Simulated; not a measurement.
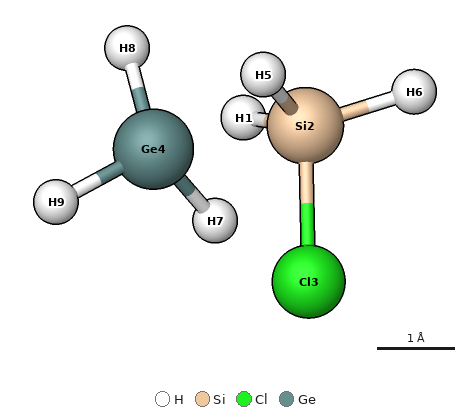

Figure 1. The starting structure (ball-and-stick view, seen at a tilt; atoms are numbered from 1 in the order of the input). Sticks mark near contacts. Bond lengths as drawn: Cl–Si 2.07 Å, Ge–H 1.54 Å and H–Si 1.44 to 1.49 Å.

## Run report: GeSiH6Cl, geometry relaxation

GeSiH6Cl, multiplicity 2, computed with UKS PBE0-D4/def2-TZVP.

The geometry is a transition state displaced along its imaginary mode. The reaction was set up to form H1–Ge4 and to break H1–Si2 (atoms counted from 1 in the order of the input); sticks are drawn by distance alone. Figures and captions count atoms from 1; the log counts them from 0 in places.

Input file
```yaml
crystal:
  periodic: [false, false, false]
  atoms:
    - {symbol: H, position_ang: [-0.140032, -0.201561, 0.349132]}
    - {symbol: Si, position_ang: [-1.371002, -0.934745, 0.209833]}
    - {symbol: Cl, position_ang: [-1.912435, -0.634587, -1.768967]}
    - {symbol: Ge, position_ang: [1.514830, 0.957017, 0.001599]}
    - {symbol: H, position_ang: [-2.509238, -0.450690, 1.048759]}
    - {symbol: H, position_ang: [-1.268050, -2.411538, 0.411484]}
    - {symbol: H, position_ang: [2.323425, 0.277151, -1.114324]}
    - {symbol: H, position_ang: [2.344057, 1.055106, 1.298817]}
    - {symbol: H, position_ang: [1.018447, 2.343848, -0.436333]}
basis:
  gaussian: {orbitals: def2-TZVP}
magnetization: {spin_polarized: true, initial_magnetization: 1}
hamiltonian: {xc: pbe0, dispersion: d4}
relax: {f_tol: 0.005, max_steps: 200}
```

Run on 8 threads of Intel Xeon @ 2.50GHz, 180 GiB of memory available, shared host.

Run as:
```bash
dft run in.yaml --threads 8 --pin off --events-out ev --progress --plain --max-ram 19148MiB
```

Output
```
Functional definition: PBE0
  name "PBE0"
  cite "Adamo & Barone, J. Chem. Phys. 110, 6158 (1999) doi:10.1063/1.478522"
  cite "Perdew, Burke & Ernzerhof, Phys. Rev. Lett. 77, 3865 (1996) doi:10.1103/PhysRevLett.77.3865"
  parent pbe
  parameter a = 0.25
  parameter kappa = 0.804
  parameter beta = 0.06672455060314922
  exchange = (1 - a)*pbe_x(kappa = kappa, mu = beta*pi^2/3) + a*exact_x
  correlation = pbe_c(beta = beta)
1201 factors; their error is unknown
mean field evaluation 1: about -77000.3781 eV, gradient 1.3e1 eV
mean field evaluation 2: about -77000.7174 eV, gradient 1.1e1 eV
mean field evaluation 4: about -77000.9346 eV, gradient 4.9e-1 eV
mean field evaluation 8: about -77001.2775 eV, gradient 1.1e-1 eV
mean field evaluation 16: about -77001.2775 eV, gradient 2.3e-5 eV
mean field -77001.27749771 eV, -2829.7447547004 hartree, gradient 9.3e-6 eV, S^2 0.753170; 0 other end points of the search recorded, 0 dependent functions left out
the calculation of the forces begins
reference -77001.27753335 eV, -2829.7447560103 hartree; 35, 34 occupied and 123, 124 virtual orbitals, 1201 factors
relax step   1: F+E_penalty+E_count = -77001.43367750 eV  Δ(F+E_penalty+E_count) = +0.000e0 eV  max|allowed force component| = 2.294e0 eV/Å  Δτ_max = 0.0000 Å  (30 SCF iters, accepted)
these checks for a lower state are left out or cut short: starts, cluster_reference, orbital_swaps, neighbouring_geometries, increment
1201 factors; their error is unknown
mean field -77001.53330670 eV, -2829.7541555074 hartree, gradient 9.7e-6 eV, S^2 0.752907; 0 other end points of the search recorded, 0 dependent functions left out
[... from here on the field's lines of each further geometry are left out, up to the last ...]
relax step   2: F+E_penalty+E_count = -77001.67931024 eV  Δ(F+E_penalty+E_count) = -2.456e-1 eV  max|allowed force component| = 1.545e-1 eV/Å  Δτ_max = 0.1938 Å  (31 SCF iters, accepted)
relax step   3: F+E_penalty+E_count = -77001.74482213 eV  Δ(F+E_penalty+E_count) = -6.551e-2 eV  max|allowed force component| = 3.339e-1 eV/Å  Δτ_max = 0.1934 Å  (31 SCF iters, accepted)
relax step   4: F+E_penalty+E_count = -77001.75221382 eV  Δ(F+E_penalty+E_count) = -7.392e-3 eV  max|allowed force component| = 2.481e-1 eV/Å  Δτ_max = 0.2000 Å  (31 SCF iters, accepted)
relax step   5: F+E_penalty+E_count = -77001.77340054 eV  Δ(F+E_penalty+E_count) = -2.119e-2 eV  max|allowed force component| = 3.212e-2 eV/Å  Δτ_max = 0.0917 Å  (29 SCF iters, accepted)
relax step   6: F+E_penalty+E_count = -77001.77504522 eV  Δ(F+E_penalty+E_count) = -1.645e-3 eV  max|allowed force component| = 3.031e-2 eV/Å  Δτ_max = 0.0678 Å  (28 SCF iters, accepted)
relax step   7: F+E_penalty+E_count = -77001.77596554 eV  Δ(F+E_penalty+E_count) = -9.203e-4 eV  max|allowed force component| = 1.755e-2 eV/Å  Δτ_max = 0.0346 Å  (29 SCF iters, accepted)
relax step   8: F+E_penalty+E_count = -77001.77748201 eV  Δ(F+E_penalty+E_count) = -1.516e-3 eV  max|allowed force component| = 2.595e-2 eV/Å  Δτ_max = 0.0613 Å  (28 SCF iters, accepted)
relax step   9: F+E_penalty+E_count = -77001.77877283 eV  Δ(F+E_penalty+E_count) = -1.291e-3 eV  max|allowed force component| = 2.337e-1 eV/Å  Δτ_max = 0.1952 Å  (31 SCF iters, accepted)
relax step  10: F+E_penalty+E_count = -77001.78245033 eV  Δ(F+E_penalty+E_count) = -3.678e-3 eV  max|allowed force component| = 1.334e-1 eV/Å  Δτ_max = 0.0343 Å  (30 SCF iters, accepted)
relax step  11: F+E_penalty+E_count = -77001.78896606 eV  Δ(F+E_penalty+E_count) = -6.516e-3 eV  max|allowed force component| = 1.319e-1 eV/Å  Δτ_max = 0.1952 Å  (31 SCF iters, accepted)
relax step  12: F+E_penalty+E_count = -77001.79565796 eV  Δ(F+E_penalty+E_count) = -6.692e-3 eV  max|allowed force component| = 1.388e-1 eV/Å  Δτ_max = 0.1943 Å  (30 SCF iters, accepted)
relax step  13: F+E_penalty+E_count = -77001.80012755 eV  Δ(F+E_penalty+E_count) = -4.470e-3 eV  max|allowed force component| = 1.906e-1 eV/Å  Δτ_max = 0.1950 Å  (31 SCF iters, accepted)
relax step  14: F+E_penalty+E_count = -77001.80241256 eV  Δ(F+E_penalty+E_count) = -2.285e-3 eV  max|allowed force component| = 1.276e-1 eV/Å  Δτ_max = 0.0786 Å  (31 SCF iters, accepted)
relax step  15: F+E_penalty+E_count = -77001.80506255 eV  Δ(F+E_penalty+E_count) = -2.650e-3 eV  max|allowed force component| = 1.296e-2 eV/Å  Δτ_max = 0.0820 Å  (32 SCF iters, accepted)
relax step  16: F+E_penalty+E_count = -77001.80730205 eV  Δ(F+E_penalty+E_count) = -2.239e-3 eV  max|allowed force component| = 1.119e-1 eV/Å  Δτ_max = 0.1569 Å  (31 SCF iters, accepted)
relax step  17: F+E_penalty+E_count = -77001.80749912 eV  Δ(F+E_penalty+E_count) = -1.971e-4 eV  max|allowed force component| = 2.133e-1 eV/Å  Δτ_max = 0.1171 Å  (32 SCF iters, accepted)
relax step  18: F+E_penalty+E_count = -77001.81020316 eV  Δ(F+E_penalty+E_count) = -2.704e-3 eV  max|allowed force component| = 9.460e-2 eV/Å  Δτ_max = 0.0216 Å  (29 SCF iters, accepted)
relax step  19: F+E_penalty+E_count = -77001.81135953 eV  Δ(F+E_penalty+E_count) = -1.156e-3 eV  max|allowed force component| = 1.819e-2 eV/Å  Δτ_max = 0.0270 Å  (29 SCF iters, accepted)
relax step  20: F+E_penalty+E_count = -77001.81216967 eV  Δ(F+E_penalty+E_count) = -8.101e-4 eV  max|allowed force component| = 1.736e-2 eV/Å  Δτ_max = 0.0618 Å  (29 SCF iters, accepted)
relax step  21: F+E_penalty+E_count = -77001.81223501 eV  Δ(F+E_penalty+E_count) = -6.533e-5 eV  max|allowed force component| = 1.006e-1 eV/Å  Δτ_max = 0.1138 Å  (32 SCF iters, accepted)
relax step  22: F+E_penalty+E_count = -77001.81297106 eV  Δ(F+E_penalty+E_count) = -7.361e-4 eV  max|allowed force component| = 1.375e-2 eV/Å  Δτ_max = 0.0105 Å  (29 SCF iters, accepted)
relax step  23: F+E_penalty+E_count = -77001.81301392 eV  Δ(F+E_penalty+E_count) = -4.286e-5 eV  max|allowed force component| = 2.057e-3 eV/Å  Δτ_max = 0.0060 Å  (26 SCF iters, accepted)
relax step  24: F+E_penalty+E_count = -77001.81303378 eV  Δ(F+E_penalty+E_count) = -1.986e-5 eV  max|allowed force component| = 3.509e-3 eV/Å  Δτ_max = 0.0114 Å  (26 SCF iters, accepted)
the calculation of the forces begins
reference -77001.66825987 eV, -2829.7591149450 hartree; 35, 34 occupied and 123, 124 virtual orbitals, 1201 factors
relax step  25: F+E_penalty+E_count = -77001.81303973 eV  Δ(F+E_penalty+E_count) = -5.954e-6 eV  max|allowed force component| = 1.247e-3 eV/Å  Δτ_max = 0.0094 Å  (26 SCF iters, accepted)
```

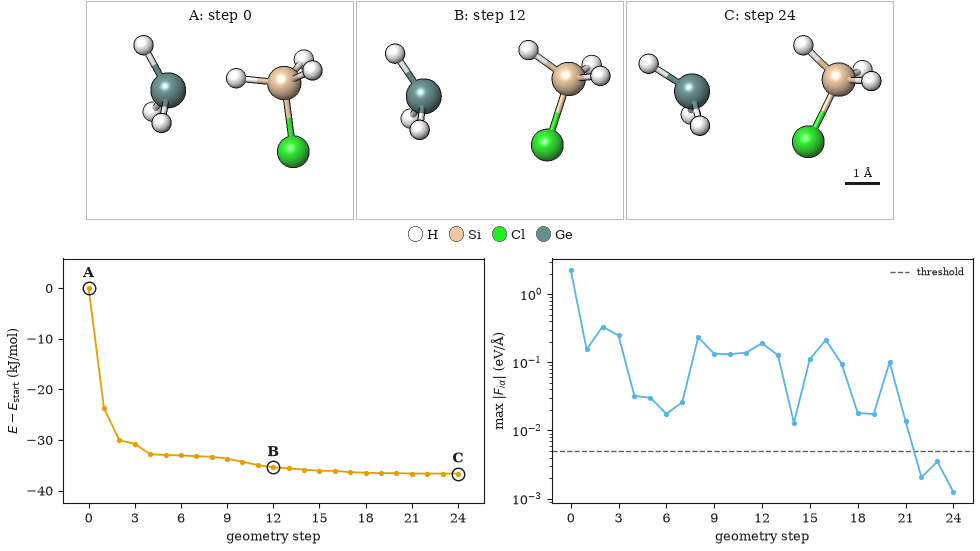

Figure 2. Frames of the relaxation (ball-and-stick view, seen on its broad side) above the curves, on which the letters mark them (the first geometry is step 0 here and step 1 in the log).

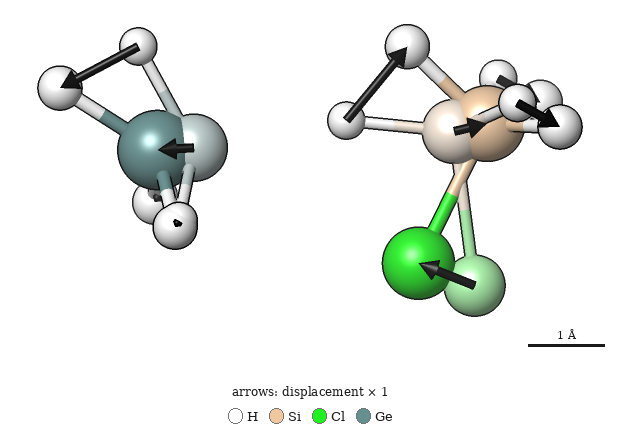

Figure 3. Start (faint) and end (solid) with the displacements as black arrows, at true length (ball-and-stick view, seen on its broad side). The two geometries are laid on each other by the best rigid fit. Over 24 geometry steps the energy falls by 36.6 kJ/mol. Largest force component: 2.3 eV/Å at the start, 0.0012 eV/Å at the end. The largest move after the best rigid fit is that of H1, 1.26 Å. Largest moves by element: H 1.26 Å, Cl 0.80 Å, Ge 0.48 Å, Si 0.44 Å. Among the contacts that change: H1–Si2 1.440 → 1.481 Å, Si2–Cl3 2.073 → 2.056 Å, Si2–H5 1.495 → 1.481 Å. Among the angles that change: H1–Si2–H5 115.6° → 110.6°, H1–Si2–Cl3 104.0° → 108.3°, H5–Si2–H6 107.3° → 110.5°. (Atoms are counted from 1 in the order of the input.)

```
1201 factors; their error is unknown
mean field -77001.66822288 eV, -2829.7591135856 hartree, gradient 1.3e-5 eV, S^2 0.752134; 1 other end points of the search recorded, 0 dependent functions left out
the calculation of the forces begins
reference -77001.66825987 eV, -2829.7591149450 hartree; 35, 34 occupied and 123, 124 virtual orbitals, 1201 factors
Total energy: -77001.81307672 eV, -2829.7644368660 hartree
Atom 0 at    -0.686624    -0.848886     1.288137 Å, force     0.000299     0.000064     0.000522 eV/Å
Atom 1 at    -1.727872    -1.185657     0.290466 Å, force     0.000279     0.000301    -0.000413 eV/Å
Atom 2 at    -1.228281    -0.290563    -1.491699 Å, force     0.000136    -0.000175     0.000741 eV/Å
Atom 3 at     1.921971     1.214769    -0.007475 Å, force     0.000295    -0.000210     0.001247 eV/Å
Atom 4 at    -3.047319    -0.667740     0.718406 Å, force    -0.000363     0.000172    -0.000274 eV/Å
Atom 5 at    -1.790412    -2.649283     0.075528 Å, force    -0.000062    -0.000225    -0.000366 eV/Å
Atom 6 at     2.367480     0.320816    -1.177071 Å, force     0.000429    -0.000482    -0.000479 eV/Å
Atom 7 at     3.134738     1.717864     0.799217 Å, force    -0.000684    -0.000123    -0.000989 eV/Å
Atom 8 at     1.056322     2.388683    -0.495509 Å, force    -0.000329     0.000678     0.000011 eV/Å
Dipole moment:    -0.099235    -0.133074     0.216488 e Å
```

Trajectory as extended XYZ (Å, eV, eV/Å), 12 of the 25 frames kept, from step=1 to step=25
```
9
Properties=species:S:1:pos:R:3:forces:R:3 step=1 energy=-77001.43368
H    -0.1400   -0.2016    0.3491    1.0644   0.5356   0.4271
Si   -1.3710   -0.9347    0.2098   -2.2945  -1.2872  -0.4827
Cl   -1.9124   -0.6346   -1.7690    0.1092   0.0022   0.2066
Ge    1.5148    0.9570    0.0016    0.6118   0.4005  -0.0415
H    -2.5092   -0.4507    1.0488    0.2526   0.0922  -0.0245
H    -1.2680   -2.4115    0.4115    0.1891   0.1841   0.0094
H     2.3234    0.2772   -1.1143    0.0420   0.0053  -0.0359
H     2.3441    1.0551    1.2988    0.0108   0.0189  -0.0370
H     1.0184    2.3438   -0.4363    0.0145   0.0484  -0.0214
9
Properties=species:S:1:pos:R:3:forces:R:3 step=3 energy=-77001.74482
H    -0.3558   -0.3781    0.4743   -0.3339  -0.1890  -0.0684
Si   -1.6495   -1.1047    0.1910    0.2604   0.1284   0.1113
Cl   -2.1425   -0.7781   -1.7748    0.0105   0.0086  -0.0060
Ge    1.8161    1.1538   -0.0180    0.0187   0.0123  -0.0016
H    -2.7362   -0.5690    1.0463    0.0093  -0.0389  -0.0212
H    -1.4746   -2.5627    0.3986   -0.0341   0.0300   0.0011
H     2.6078    0.4601   -1.1390    0.0206   0.0135  -0.0057
H     2.6360    1.2456    1.2805    0.0291   0.0199  -0.0046
H     1.2987    2.5332   -0.4589    0.0194   0.0153  -0.0051
9
Properties=species:S:1:pos:R:3:forces:R:3 step=5 energy=-77001.77340
H    -0.5193   -0.4894    0.4987    0.0321   0.0119   0.0261
Si   -1.7869   -1.1951    0.2019   -0.0285  -0.0111  -0.0218
Cl   -2.2556   -0.8517   -1.7682   -0.0010  -0.0004  -0.0008
Ge    1.9922    1.2672   -0.0246    0.0099   0.0105  -0.0131
H    -2.8842   -0.6727    1.0468   -0.0162   0.0066   0.0057
H    -1.6310   -2.6531    0.4034   -0.0005  -0.0181  -0.0024
H     2.7814    0.5731   -1.1502   -0.0096   0.0166   0.0173
H     2.8314    1.3750    1.2623   -0.0003   0.0050  -0.0159
H     1.4721    2.6466   -0.4700    0.0142  -0.0210   0.0049
9
Properties=species:S:1:pos:R:3:forces:R:3 step=8 energy=-77001.77748
H    -0.5601   -0.5572    0.6285   -0.0106  -0.0106   0.0121
Si   -1.8213   -1.2240    0.2242    0.0111   0.0112  -0.0129
Cl   -2.1608   -0.7956   -1.7562    0.0061   0.0029   0.0030
Ge    2.0292    1.2963   -0.0423   -0.0259  -0.0128  -0.0108
H    -2.9608   -0.7095    1.0180   -0.0009  -0.0045   0.0014
H    -1.7056   -2.6929    0.3738   -0.0038   0.0001   0.0029
H     2.7967    0.5923   -1.1743    0.0045   0.0033  -0.0024
H     2.8939    1.4272    1.2231    0.0154   0.0068   0.0090
H     1.4888    2.6635   -0.4948    0.0042   0.0037  -0.0022
9
Properties=species:S:1:pos:R:3:forces:R:3 step=10 energy=-77001.78245
H    -0.5845   -0.6329    0.8147   -0.0763  -0.0417  -0.0203
Si   -1.8231   -1.2353    0.2555    0.0354   0.0543  -0.0973
Cl   -1.9649   -0.6817   -1.7258    0.0251  -0.0275   0.1334
Ge    2.0197    1.2980   -0.0664   -0.0282  -0.0097  -0.0246
H    -3.0207   -0.7288    0.9679    0.0305  -0.0157  -0.0122
H    -1.7634   -2.7152    0.3229   -0.0022   0.0358   0.0046
H     2.7612    0.5807   -1.2082   -0.0026   0.0051   0.0047
H     2.9226    1.4632    1.1680    0.0141   0.0054   0.0106
H     1.4531    2.6521   -0.5286    0.0043  -0.0060   0.0011
9
Properties=species:S:1:pos:R:3:forces:R:3 step=12 energy=-77001.79566
H    -0.5755   -0.7014    1.0435   -0.0716  -0.0386  -0.0208
Si   -1.7554   -1.2053    0.2949    0.0178   0.0473  -0.1100
Cl   -1.6324   -0.4994   -1.6398    0.0142  -0.0362   0.1388
Ge    1.9141    1.2478   -0.1174    0.0065  -0.0015   0.0168
H    -3.0163   -0.7038    0.8926    0.0401  -0.0059  -0.0055
H    -1.7607   -2.6873    0.2488    0.0123   0.0379   0.0086
H     2.6553    0.5294   -1.2591   -0.0074   0.0079   0.0056
H     2.8245    1.4181    1.1158   -0.0165   0.0003  -0.0328
H     1.3465    2.6019   -0.5791    0.0046  -0.0112  -0.0007
9
Properties=species:S:1:pos:R:3:forces:R:3 step=14 energy=-77001.80241
H    -0.5893   -0.7609    1.2008   -0.0749  -0.0287  -0.0580
Si   -1.7090   -1.1840    0.3198    0.0400   0.0476  -0.0668
Cl   -1.4023   -0.3810   -1.5560   -0.0105  -0.0483   0.1276
Ge    1.8401    1.2136   -0.1565    0.0114   0.0004   0.0206
H    -3.0032   -0.6777    0.8349    0.0287   0.0001  -0.0065
H    -1.7481   -2.6600    0.1917    0.0118   0.0268   0.0020
H     2.5871    0.5003   -1.2973   -0.0061   0.0024   0.0031
H     2.7453    1.3794    1.0806   -0.0004   0.0069  -0.0219
H     1.2794    2.5704   -0.6180    0.0000  -0.0073  -0.0001
9
Properties=species:S:1:pos:R:3:forces:R:3 step=16 energy=-77001.80730
H    -0.6693   -0.8365    1.2778    0.0280   0.0151   0.0084
Si   -1.7345   -1.1991    0.3174   -0.0232  -0.0304   0.0470
Cl   -1.3037   -0.3376   -1.4955    0.0121   0.0222  -0.0442
Ge    1.8843    1.2280   -0.1167    0.0598   0.0286   0.0315
H    -3.0437   -0.6874    0.7803   -0.0158   0.0109  -0.0049
H    -1.7901   -2.6670    0.1374    0.0004  -0.0144  -0.0130
H     2.5233    0.4546   -1.2887   -0.0215   0.0344   0.0579
H     2.9209    1.5181    0.9971   -0.0751  -0.0107  -0.1119
H     1.2128    2.5269   -0.6089    0.0352  -0.0555   0.0291
9
Properties=species:S:1:pos:R:3:forces:R:3 step=18 energy=-77001.81020
H    -0.6799   -0.8466    1.2888   -0.0025  -0.0017   0.0006
Si   -1.7360   -1.1982    0.3119    0.0050   0.0018   0.0035
Cl   -1.2701   -0.3187   -1.4869    0.0012   0.0036  -0.0084
Ge    1.8956    1.2233   -0.0814    0.0802   0.0366   0.0456
H    -3.0506   -0.6810    0.7560    0.0017  -0.0039  -0.0012
H    -1.7944   -2.6643    0.1118   -0.0028   0.0034   0.0011
H     2.4711    0.4102   -1.2579   -0.0205   0.0284   0.0383
H     3.0050    1.5917    0.9352   -0.0874  -0.0243  -0.0946
H     1.1592    2.4835   -0.5775    0.0251  -0.0438   0.0151
9
Properties=species:S:1:pos:R:3:forces:R:3 step=21 energy=-77001.81224
H    -0.6796   -0.8467    1.2923   -0.0073  -0.0030  -0.0048
Si   -1.7210   -1.1826    0.2938    0.0056   0.0090  -0.0165
Cl   -1.2199   -0.2859   -1.4885   -0.0054  -0.0083   0.0150
Ge    1.9086    1.2096   -0.0161    0.0754   0.0381   0.0321
H    -3.0408   -0.6633    0.7198    0.0040  -0.0035   0.0014
H    -1.7839   -2.6459    0.0758   -0.0007   0.0038   0.0038
H     2.3661    0.3225   -1.1897   -0.0021   0.0263   0.0338
H     3.1163    1.6993    0.8216   -0.1006  -0.0367  -0.0822
H     1.0543    2.3931   -0.5090    0.0310  -0.0257   0.0174
9
Properties=species:S:1:pos:R:3:forces:R:3 step=23 energy=-77001.81301
H    -0.6812   -0.8459    1.2883   -0.0004  -0.0002  -0.0001
Si   -1.7231   -1.1831    0.2915   -0.0008  -0.0003  -0.0006
Cl   -1.2252   -0.2886   -1.4915   -0.0005  -0.0003  -0.0001
Ge    1.9139    1.2112   -0.0114    0.0000  -0.0004   0.0012
H    -3.0424   -0.6651    0.7200   -0.0004   0.0002   0.0003
H    -1.7858   -2.6467    0.0768    0.0001  -0.0005   0.0001
H     2.3669    0.3219   -1.1818    0.0009   0.0007   0.0006
H     3.1208    1.7060    0.8091    0.0000   0.0007  -0.0021
H     1.0560    2.3902   -0.5009    0.0011   0.0002   0.0006
9
Properties=species:S:1:pos:R:3:forces:R:3 step=25 energy=-77001.81304
H    -0.6866   -0.8489    1.2881    0.0003   0.0001   0.0005
Si   -1.7279   -1.1857    0.2905    0.0003   0.0003  -0.0004
Cl   -1.2283   -0.2906   -1.4917    0.0001  -0.0002   0.0007
Ge    1.9220    1.2148   -0.0075    0.0003  -0.0002   0.0012
H    -3.0473   -0.6677    0.7184   -0.0004   0.0002  -0.0003
H    -1.7904   -2.6493    0.0755   -0.0001  -0.0002  -0.0004
H     2.3675    0.3208   -1.1771    0.0004  -0.0005  -0.0005
H     3.1347    1.7179    0.7992   -0.0007  -0.0001  -0.0010
H     1.0563    2.3887   -0.4955   -0.0003   0.0007   0.0000
```

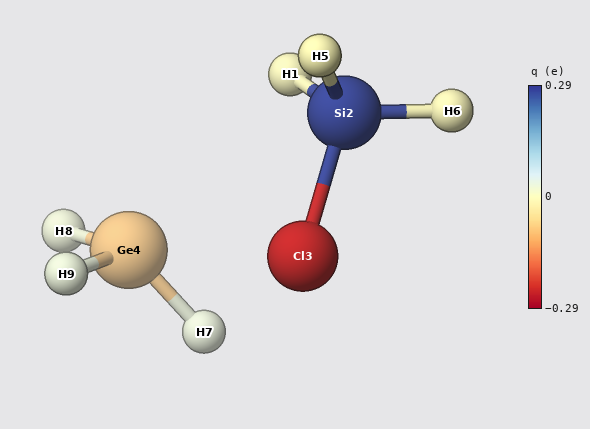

Figure 4. Mulliken charges, as the colour of each atom (ball-and-stick view, seen at a tilt; atoms are numbered from 1 in the order of the input). By element: H −0.01 to +0.03, Si +0.27, Cl −0.24 and Ge −0.09 e.

Summary

```csv
quantity,value
outcome,converged
total energy,−77001.8131 eV
mean-field energy,−77001.6683 eV
dispersion energy,−0.1448 eV
⟨S²⟩,0.752
SCF solution under orbital rotations,stable
largest force (length of the vector) at the end,0.001 eV/Å
dipole moment,1.31 D
wall time,1.8 min (CPU time 10 min)
peak memory,0.6 GiB
```
